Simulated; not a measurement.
**Run report: CdAg, single-point calculation**

CdAg (Pm-3m, 2 atoms in the cell), computed with DFT PBE, scalar-relativistic, plane waves, PAW, no spin polarisation.

The structure derives from an entry of the Crystallography Open Database. Figures and captions count atoms from 1; the log counts them from 0 in places.

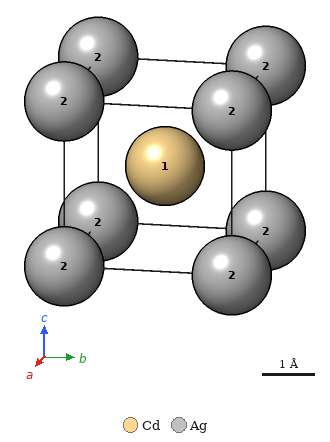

Fig. 1: The structure (spheres-only view of the cell of the calculation, seen slightly off an axis; atoms are numbered from 1 in the order of the input).

Input file
```yaml
crystal:
  lattice:
    - [3.33, 0.0, 0.0]
    - [0.0, 3.33, 0.0]
    - [0.0, 0.0, 3.33]
  atoms:
    - { symbol: Cd, position: [0.5, 0.5, 0.5] }
    - { symbol: Ag, position: [0.0, 0.0, 0.0] }
basis:
  ecutwfc: 420
  fft_grid_basis: typed
kpoints:
  mp_grid: { grid: [10, 10, 10] }
hamiltonian:
  xc: pbe
  pseudopotentials: { kind: paw }
scf:
  occupations: { method: gaussian, width: 0.05 }
  n_extra_bands: 6
output:
  forces: true
  stress: false
  eigenvalues: true
  bader: false
  write_density: false
  volumetric_format: npy
  band_densities:
    - { e_range: [-0.25, 0.25] }
    - { e_range: [-1.2, 0.0] }
    - { e_range: [0.0, 1.2] }
    - { e_range: [-9.57, -6.36] }
    - { e_range: [-6.36, -3.18] }
  dos:
    e_range: [-30, 8]
    de: 0.02
    method: { smearing: { sigma: 0.03, scheme: gaussian } }
    projected: { site_lists: { Ag: [Ag], Cd: [Cd] } }
checkpoint:
  read: start.run
  write: ck
  compress: false
  write_wavefunctions: false
  write_every: 100000
```

Launched with:
```bash
dft run input.yaml --threads 1 --pin off --max-ram 2560MiB --backend cpu --events-out ev --progress --plain --runs-dir out
```

Output
```
scf.n_extra_bands = 6 over 20 filled bands (N_el = 39.0): the run solves 26 bands
Engine: dft, aarch64-unknown-linux-gnu
Pseudopotentials: kind: paw
Pseudopotential: Cd, paw, valence charge 20, recommended cutoff 420 eV (normal), Cd.paw
Pseudopotential: Ag, paw, valence charge 19, recommended cutoff 420 eV (normal), Ag.paw
Functional definition: PBE
  parameter kappa = 0.804
  parameter beta = 0.06672455060314922
  exchange = pbe_x(kappa = kappa, mu = beta*pi^2/3)
  correlation = pbe_c(beta = beta)
Crystal: 2 atoms, lattice volume = 36.926 Å³
Basis set: ecut = 420 eV, 739 PW (Γ), exchange–correlation on 48×48×48 points (8 copies of the dense FFT grid, shifted against one another)
Bands: 26, of which v1, the nominal top of the filled ones, is band 20 counted from 1 (19 counted from 0)
Symmetry: 48 space group operations
Space group: Pm-3m (ITA 221), of the structure as read, at distance tolerance 3.3e-5 Å
k-points: 56 of 1000
Non-local potential: Cd, projectors of the file, l = 0: 3, l = 1: 2, l = 2: 2, l = 3: 1
Non-local potential: Ag, projectors of the file, l = 0: 3, l = 1: 2, l = 2: 2, l = 3: 1
PAW form: soft (Blöchl's): semilocal exchange-correlation on the pseudo side does not see the compensation charge
PAW one-centre angular grid: Cd, 590 points (default); XC on 64 Gauss nodes
PAW one-centre angular grid: Ag, 590 points (default); XC on 64 Gauss nodes
Initial density: read from a saved state, or passed on in memory by an earlier SCF of this step, an earlier step, the calling program or the single point that the run made first
Stability of the state it starts from, as read at its close in the unpolarized treatment: not read negative (Ritz values of 1 − χ₀K, real part plus size of imaginary part, from 0.97 to 2.5, by its mixing steps under the symmetry group of the SCF that read it)
Initial wavefunctions: pseudopotential atomic-orbital guess
Functional: x = pbe(κ = 0.804, μ = 0.2195149727645171), c = pbe(β = 0.06672455060314922)
iter 1 solved again at ethr=1.20e-9 eV; its pass at ethr=3.10e-3 eV (dr2=4.67e-7 eV) is discarded
SCF iter   1: F=—  HF=-15845.103827 eV  |F-HF|=—  |Δ(HF+E_count)|=         —  Δρ=5.09e-6  dr2=6.19e-9  ethr=1.20e-9  ⟨swp⟩=4.1  Hψ=10213  notcnv=0
preconditioner: auto → Resta (q_TF=auto, 2.753 Å⁻¹)  ε∞=4.9  [insulator: Δε(μ)=0.063 eV  Ē_g=14.790 eV  σ=0.050 eV  W_gap=0.58  n_scr=18 (ndim 8)  ℏωp=29.3 eV  f_vac=0.000  D(μ)=0.63/eV (n_scr^D=0)  ε∞_Penn≈4.9]
SCF iter   2: F=-15845.103826 eV  HF=-15845.103826 eV  |F-HF|=5.53e-10  |Δ(HF+E_count)|=   2.25e-7  Δρ=1.78e-6  dr2=6.74e-10  ethr=1.59e-11  ⟨swp⟩=4.8  Hψ=4924  notcnv=0
SCF 1 converged in 2 iterations: F = -15845.103826 eV  dr2 = 6.74e-10
  greatest PAW one-centre occupation: 1.000 electrons in one spin orbital (limit 2), on the Ag atom at site 1 (counted from 0), in its partial waves of l = 0
SCF converged after 2 iterations
Free energy (F): -15845.103826 eV
Harris-Foulkes:  -15845.103826 eV  (|F-HF|=5.53e-10)
Internal energy: -15845.103035 eV  (E = F + TS)
E sigma→0 (E₀):  -15845.103431 eV
Entropy (-TS):   -0.000791 eV (-0.396 meV/atom)
Fermi energy:    16.885759 eV
--- Per-component energies (eV) ---
  E_band       = -602.757007
  E_kinetic    = 1032.487893
  E_local      = -4973.803702  (includes V_loc(G=0)·N_el)
  E_nonlocal   = 111.780486
  E_hartree    = 2316.847545
  E_xc         = -362.707986
  E_vxc        = -458.078960  (∫ρ·V_xc dr)
  E_paw        = -7983.574502  (= ΣΔE_a)
  E_vpaw       = -948.837569  (= ΣTr[D̂ρ^β])
  E_aug_tail   = 0.000325  (compensation charges beyond the density's cutoff)
  E_ewald      = -5986.133094
  E_smearing   = -0.000791  (= −TS)
  E_closure    = 0.000000  (closes the sum)
  Σ components = -15845.103826   (vs F -15845.103826, Δ=0.00e0)
--- Forces (eV/Å), atoms counted from 1 ---
  atom   1  Cd     0.00000000    -0.00000000     0.00000000
  atom   2  Ag    -0.00000000     0.00000000    -0.00000000
  max |Σ_I F_I| component: 5.26e-29 eV/Å
--- Band table (eV; the first three rows and the last of 56) ---
  k-point 0: bands = ["-86.0834", "-75.6546", "-47.1317", "-47.1317", "-47.1317", "-39.1232", "-39.1232", "-39.1232", "7.3962", "7.3962", "8.0447", "8.1024", "8.1024", "8.1024", "11.6270", "11.6270", "12.5154", "12.5154", "12.5154", "21.8525", "21.8525", "21.8525", "26.4721", "27.6206", "27.6206", "33.1685"]
  k-point 1: bands = ["-86.0834", "-75.6546", "-47.1324", "-47.1316", "-47.1316", "-39.1246", "-39.1231", "-39.1231", "7.4168", "7.4476", "8.0900", "8.0900", "8.1140", "8.2005", "11.6053", "11.6612", "12.4437", "12.4437", "12.4994", "20.6992", "22.1259", "22.1259", "26.8396", "27.6497", "28.6156", "32.6396"]
  k-point 2: bands = ["-86.0833", "-75.6544", "-47.1344", "-47.1314", "-47.1314", "-39.1284", "-39.1229", "-39.1229", "7.4718", "7.5752", "8.0575", "8.0575", "8.1446", "8.6690", "11.5472", "11.7549", "12.2656", "12.2656", "12.4571", "18.6324", "22.9051", "22.9051", "26.9957", "27.7399", "31.1905", "31.6057"]
  k-point 55: bands = ["-86.0825", "-75.6528", "-47.1383", "-47.1383", "-47.1383", "-39.1358", "-39.1358", "-39.1358", "7.6248", "7.6248", "7.6248", "8.5022", "8.5022", "11.0547", "11.0547", "11.0547", "12.7864", "12.7864", "19.2555", "20.9957", "20.9957", "20.9957", "21.1306", "21.1306", "21.1306", "21.2068"]
--- Band densities, each state counted as filled ---
  window                                       electrons  max residual (eV)  cut levels
  e_range: [-0.25, 0.25]                        0.280000             4.9e-5           0
  e_range: [-1.2, 0]                            0.660000             1.2e-6           0
  e_range: [0, 1.2]                             0.568000             6.2e-5           0
  e_range: [-9.57, -6.36]                      10.610000             2.2e-6           0
  e_range: [-6.36, -3.18]                      10.630000             1.3e-6           0
```

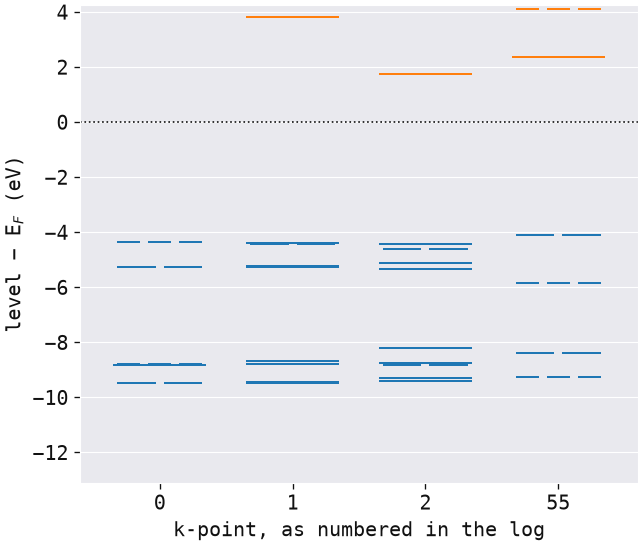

Fig. 2: Kohn–Sham levels near the Fermi level (dotted) at the few k-points that the log prints; levels within 0.02 eV of each other stand side by side. The system is metallic on the full mesh.

Results in brief

| quantity | value |
| --- | --- |
| outcome | converged |
| space group (tolerance 0.01 Å) | Pm-3m (221) |
| electrons treated | 39 |
| free energy | −15845.1038 eV |
| Fermi energy | 16.886 eV |
| gap on the k-point mesh | none (metallic) |
| largest force (length of the vector) | under 0.001 eV/Å |
| hardware | 1 thread of Arm Neoverse N1, 98 GiB of memory available, shared host |
| wall time | 4.5 s |
| peak memory | 0.32 GiB |
